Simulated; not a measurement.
# Single-point calculation of NaAsF6

- system: NaAsF6 (Fm-3m, 8 atoms in the cell)
- method: DFT PBEsol, scalar-relativistic, plane waves, PAW, no spin polarisation

The structure derives from a Materials Project entry. Figures and captions count atoms from 1; the log counts them from 0 in places.

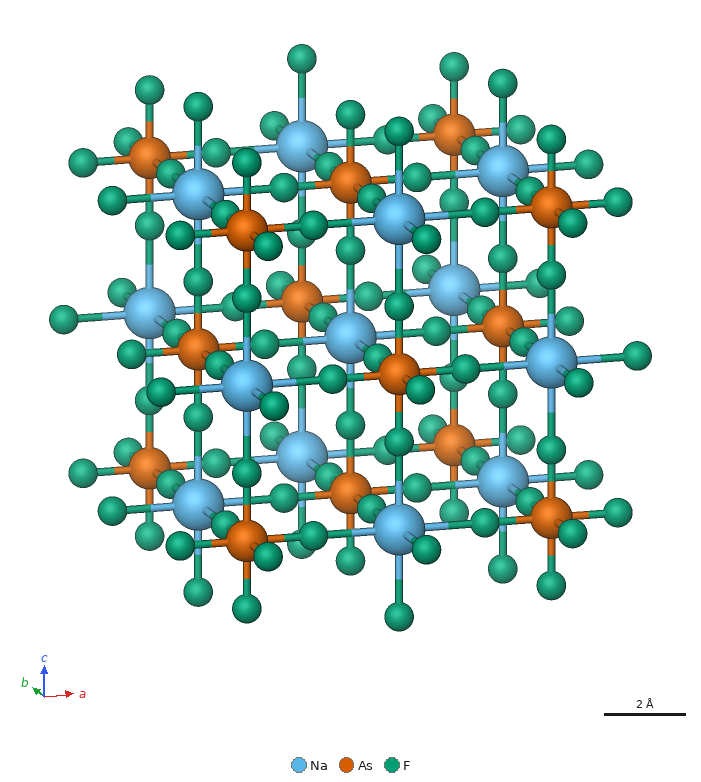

*The structure as given in the input (ball-and-stick view of the cell 4 times as large as that of the calculation, set on its symmetry axes, seen slightly off an axis; bonded neighbours outside the cell are drawn too). An atom can appear more than once, as a periodic image.*

Near neighbours in the periodic cell (some may lie outside the picture): Na has 6 F at 2.24 Å; As has 6 F at 1.74 Å; F has 1 As at 1.74 Å and 1 Na at 2.24 Å.

Input file
```yaml
crystal:
  lattice:
    - [0.0, 3.98304932, 3.98304932]
    - [3.98304932, 0.0, 3.98304932]
    - [3.98304932, 3.98304932, 0.0]
  atoms:
    - { symbol: Na, position: [0.5, 0.5, 0.5] }
    - { symbol: As, position: [0.0, 0.0, 0.0] }
    - { symbol: F, position: [0.78162988, 0.78162988, 0.21837012] }
    - { symbol: F, position: [0.21837012, 0.78162988, 0.21837012] }
    - { symbol: F, position: [0.78162988, 0.21837012, 0.21837012] }
    - { symbol: F, position: [0.21837012, 0.21837012, 0.78162988] }
    - { symbol: F, position: [0.78162988, 0.21837012, 0.78162988] }
    - { symbol: F, position: [0.21837012, 0.78162988, 0.78162988] }
basis:
  ecutwfc: 420
  fft_grid_basis: typed
kpoints:
  mp_grid: { grid: [6, 6, 6] }
hamiltonian:
  xc: pbesol
  pseudopotentials: { kind: paw }
scf:
  occupations: { method: gaussian, width: 0.05 }
output:
  forces: true
  stress: true
  eigenvalues: true
  bader: true
  write_density: true
  volumetric_format: npy
```

Machine: 2 threads of Intel Xeon @ 2.70GHz, 189 GiB of memory available, shared host.

Run as:
```bash
dft run input.yaml --threads 2 --pin off --max-ram 4096MiB --backend cpu --events-out ev --progress --plain --runs-dir out
```

What the program printed
```
Engine: dft, x86_64-unknown-linux-gnu
Pseudopotentials: kind: paw
Pseudopotential: Na, paw, valence charge 9, recommended cutoff 420 eV (normal), Na.paw
Pseudopotential: As, paw, valence charge 15, recommended cutoff 420 eV (normal), As.paw
Pseudopotential: F, paw, valence charge 7, recommended cutoff 420 eV (normal), F.paw
Functional definition: PBEsol
  exchange = pbesol_x
  correlation = pbesol_c
Crystal: 8 atoms, lattice volume = 126.380 Å³
Basis set: ecut = 420 eV, 2445 PW (Γ), exchange–correlation on 80×80×80 points (8 copies of the dense FFT grid, shifted against one another)
Bands: 41, of which v1, the nominal top of the filled ones, is band 33 counted from 1 (32 counted from 0)
Symmetry: 48 space group operations
Space group: Fm-3m (ITA 225), of the structure as read, at distance tolerance 5.0e-5 Å
k-points: 16 of 216
Non-local potential: Na, projectors of the file, l = 0: 3, l = 1: 2, l = 2: 1
Non-local potential: As, projectors of the file, l = 0: 2, l = 1: 2, l = 2: 3, l = 3: 1
Non-local potential: F, projectors of the file, l = 0: 2, l = 1: 2, l = 2: 1
PAW form: soft (Blöchl's): semilocal exchange-correlation on the pseudo side does not see the compensation charge
PAW frozen core: Na, regenerated for the run's functional, and the local potential with it (the file was generated under x = pbe(κ = 0.804, μ = 0.2195149727645171), c = pbe(β = 0.06672455060314922))
PAW frozen core: As, regenerated for the run's functional, and the local potential with it (the file was generated under x = pbe(κ = 0.804, μ = 0.2195149727645171), c = pbe(β = 0.06672455060314922))
PAW frozen core: F, regenerated for the run's functional, and the local potential with it (the file was generated under x = pbe(κ = 0.804, μ = 0.2195149727645171), c = pbe(β = 0.06672455060314922))
PAW one-centre angular grid: Na, 110 points (default); XC on 64 Gauss nodes
PAW one-centre angular grid: As, 590 points (default); XC on 64 Gauss nodes
PAW one-centre angular grid: F, 110 points (default); XC on 64 Gauss nodes
Initial density: superposition of atomic densities (neutral atoms: chi_scale 0, normalization atom), corrected by the library's trained network
Initial wavefunctions: pseudopotential atomic-orbital guess
Functional: x = pbesol(κ = 0.804, μ = 0.12345679012345678), c = pbesol(β = 0.046)
SCF iter   1: F=—  HF=-11093.975553 eV  |F-HF|=—  |Δ(HF+E_count)|=         —  Δρ=1.01e-2  dr2=7.50e-2  ethr=1.77e-3  ⟨swp⟩=5.6  Hψ=2913  notcnv=0  defer=6
preconditioner: auto → Resta (q_TF=auto, 2.448 Å⁻¹)  ε∞=2.5  [insulator: Δε(μ)=5.439 eV  Ē_g=19.651 eV  σ=0.050 eV  W_gap=1.00  n_scr=26 (ndim 8)  ℏωp=24.3 eV  f_vac=0.361  D(μ)=0.00/eV (n_scr^D=0)  ε∞_Penn≈2.5]
SCF iter   2: F=—  HF=-11093.952551 eV  |F-HF|=—  |Δ(HF+E_count)|=   2.30e-2  Δρ=1.21e-3  dr2=7.10e-4  ethr=1.14e-4  ⟨swp⟩=2.0  Hψ=1248  notcnv=0  defer=32
SCF iter   3: F=—  HF=-11093.952538 eV  |F-HF|=—  |Δ(HF+E_count)|=   1.27e-5  Δρ=4.12e-4  dr2=1.29e-4  ethr=1.08e-6  ⟨swp⟩=2.0  Hψ=1136  notcnv=0  defer=16
automatic band count: iteration 3 solves 40 bands in place of 41: the levels show a gap, and the empty bands left out lie too high to hold charge; the band table lists the bands solved (type scf.n_extra_bands for more)
SCF iter   4: F=—  HF=-11093.952688 eV  |F-HF|=—  |Δ(HF+E_count)|=   1.50e-4  Δρ=1.58e-4  dr2=2.05e-5  ethr=1.95e-7  ⟨swp⟩=2.2  Hψ=1034  notcnv=0  defer=16
SCF iter   5: F=—  HF=-11093.952845 eV  |F-HF|=—  |Δ(HF+E_count)|=   1.57e-4  Δρ=2.51e-5  dr2=1.16e-6  ethr=3.11e-8  ⟨swp⟩=2.0  Hψ=1001  notcnv=0  defer=16
SCF iter   6: F=—  HF=-11093.952846 eV  |F-HF|=—  |Δ(HF+E_count)|=   1.08e-6  Δρ=9.14e-6  dr2=1.01e-7  ethr=1.52e-10  ⟨swp⟩=8.6  Hψ=2871  notcnv=0
SCF iter   7: F=-11093.952846 eV  HF=-11093.952846 eV  |F-HF|=9.24e-10  |Δ(HF+E_count)|=   6.33e-8  Δρ=1.58e-6  dr2=3.99e-9  ethr=1.52e-10  ⟨swp⟩=4.9  Hψ=2177  notcnv=0
SCF 1 converged in 7 iterations: F = -11093.952846 eV  dr2 = 3.99e-9
  greatest PAW one-centre occupation: 1.000 electrons in one spin orbital (limit 2), on the As atom at site 1 (counted from 0), in its partial waves of l = 2
```

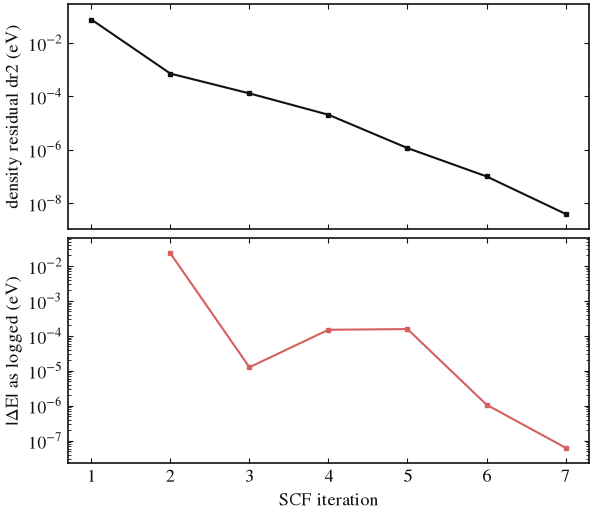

*Convergence of the self-consistent field: density residual dr2 and size of the energy change against the SCF iteration.*

The residual falls at every step.

```
SCF converged after 7 iterations
Free energy (F): -11093.952846 eV
Harris-Foulkes:  -11093.952846 eV  (|F-HF|=9.24e-10)
Internal energy: -11093.952846 eV  (E = F + TS)
E sigma→0 (E₀):  -11093.952846 eV
Fermi energy:    1.210228 eV
--- Per-component energies (eV) ---
  E_band       = -981.896913
  E_kinetic    = 1462.628991
  E_local      = -9080.279947  (includes V_loc(G=0)·N_el)
  E_nonlocal   = -99.856378
  E_hartree    = 3844.417046
  E_xc         = -585.049444
  E_vxc        = -732.811732  (∫ρ·V_xc dr)
  E_paw        = -3219.482633  (= ΣΔE_a)
  E_vpaw       = -220.421698  (= ΣTr[D̂ρ^β])
  E_aug_tail   = 0.011957  (compensation charges beyond the density's cutoff)
  E_ewald      = -3417.618218
  E_core_change = 1.275778  (= ΣΔE_core)
  E_smearing   = -0.000000  (= −TS)
  E_closure    = 0.000000  (closes the sum)
  Σ components = -11093.952846   (vs F -11093.952846, Δ=0.00e0)
--- Forces (eV/Å), atoms counted from 1 ---
  atom   1  Na     0.00000000    -0.00000000     0.00000000
  atom   2  As     0.00000000    -0.00000000     0.00000000
  atom   3  F     -0.00000000    -0.00000000    -0.11779442
  atom   4  F      0.00000000     0.11779442     0.00000000
  atom   5  F      0.11779442    -0.00000000    -0.00000000
  atom   6  F      0.00000000    -0.00000000     0.11779442
  atom   7  F     -0.00000000    -0.11779442    -0.00000000
  atom   8  F     -0.11779442     0.00000000     0.00000000
  max |Σ_I F_I| component: 2.78e-17 eV/Å
--- Stress (GPa, compression-positive) ---
        1.787567       0.000000       0.000000
        0.000000       1.787567       0.000000
        0.000000       0.000000       1.787567
  P = ⅓ Tr σ = 1.7876 GPa (17.876 kbar)
--- Band table (eV; the first three rows and the last of 16) ---
  k-point 0: bands = ["-47.8816", "-36.5312", "-36.5312", "-36.3657", "-36.3657", "-36.3657", "-23.8944", "-22.3013", "-22.3013", "-22.3013", "-21.3983", "-21.3983", "-19.9311", "-19.9311", "-19.9311", "-10.1725", "-6.2585", "-6.2585", "-6.2585", "-3.9711", "-3.9711", "-3.9711", "-3.4614", "-3.4614", "-2.4325", "-2.4325", "-2.4325", "-2.3450", "-2.3450", "-2.3450", "-1.5589", "-1.5589", "-1.5589", "3.9788", "8.0456", "10.1919", "10.1919", "10.1919", "11.1403", "13.5367"]
  k-point 1: bands = ["-47.8816", "-36.5312", "-36.5312", "-36.3657", "-36.3657", "-36.3657", "-23.8898", "-22.3043", "-22.2879", "-22.2879", "-21.4231", "-21.4231", "-19.9398", "-19.9200", "-19.9200", "-10.1182", "-6.3080", "-6.2233", "-6.2233", "-3.9449", "-3.9253", "-3.9253", "-3.4892", "-3.4892", "-2.5531", "-2.4632", "-2.4632", "-2.3710", "-2.3710", "-2.3243", "-1.6003", "-1.6003", "-1.5835", "4.1878", "8.1351", "10.0451", "10.3428", "10.3428", "11.0586", "13.5452"]
  k-point 2: bands = ["-47.8816", "-36.5312", "-36.5312", "-36.3657", "-36.3657", "-36.3657", "-23.8802", "-22.3103", "-22.2590", "-22.2590", "-21.4741", "-21.4741", "-19.9572", "-19.8985", "-19.8985", "-10.0049", "-6.4126", "-6.1492", "-6.1492", "-3.8790", "-3.8331", "-3.8331", "-3.5308", "-3.5308", "-2.7957", "-2.5963", "-2.5963", "-2.3669", "-2.3669", "-2.2780", "-1.6808", "-1.6808", "-1.6363", "4.6285", "8.3165", "9.6717", "10.6862", "10.6862", "10.9680", "13.2817"]
  k-point 15: bands = ["-47.8816", "-36.5313", "-36.5312", "-36.3657", "-36.3657", "-36.3657", "-23.8519", "-22.3141", "-22.3104", "-22.2786", "-21.4646", "-21.4323", "-19.9296", "-19.9290", "-19.9171", "-9.9283", "-6.2214", "-6.1473", "-6.1087", "-3.9220", "-3.8813", "-3.7097", "-3.5651", "-3.5261", "-2.8062", "-2.6997", "-2.6120", "-2.4535", "-2.4300", "-2.4152", "-1.8733", "-1.7828", "-1.6304", "5.0117", "9.4057", "9.6597", "9.8585", "11.1672", "11.2480", "11.4607"]
--- Bader charges: 8 sites ---
  site symbol  charge [e]  shift [e]
     0     Na      0.9192     0.0006
     1     As      3.1483     0.0264
     2      F     -0.6779     0.0043
     3      F     -0.6779     0.0043
     4      F     -0.6779     0.0043
     5      F     -0.6779     0.0043
     6      F     -0.6779     0.0043
     7      F     -0.6779     0.0043
  estimated error of the sums over rays = 1.1e-4 e
```

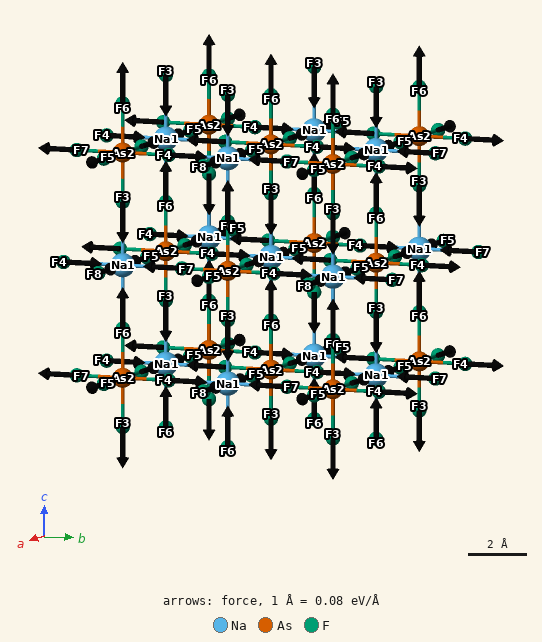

*Forces on the atoms as black arrows (ball-and-stick view of the cell 4 times as large as that of the calculation, set on its symmetry axes, seen slightly off an axis; bonded neighbours outside the cell are drawn too; atoms are numbered from 1 in the order of the input).*

The largest act on all 6 F atoms (0.12 eV/Å). The geometry is not a stationary point of this energy.

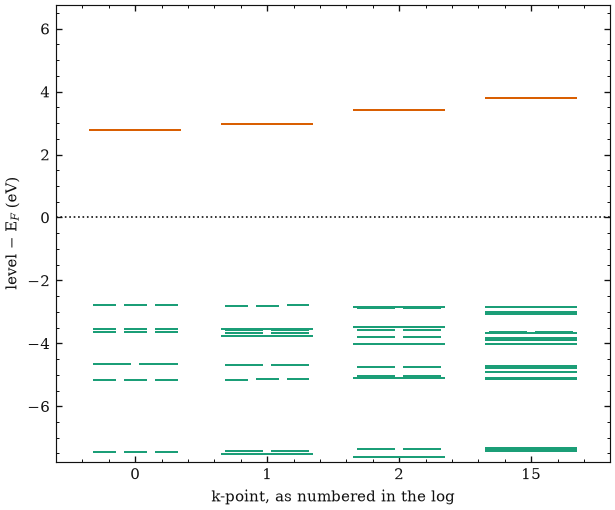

*Kohn–Sham levels near the Fermi level (dotted) at the few k-points that the log prints; levels within 0.02 eV of each other stand side by side.*

Among these points the highest filled and lowest empty levels are 5.54 eV apart, which is the gap on the mesh.

Key numbers

- outcome: converged
- space group (tolerance 0.01 Å): Fm-3m (225)
- electrons treated: 66
- free energy: −11093.9528 eV
- Fermi energy: 1.210 eV
- gap on the k-point mesh: 5.54 eV
- pressure: 1.79 GPa
- largest force (length of the vector): 0.118 eV/Å
- wall time: 23 s (CPU time 46 s)
- peak memory: 0.44 GiB
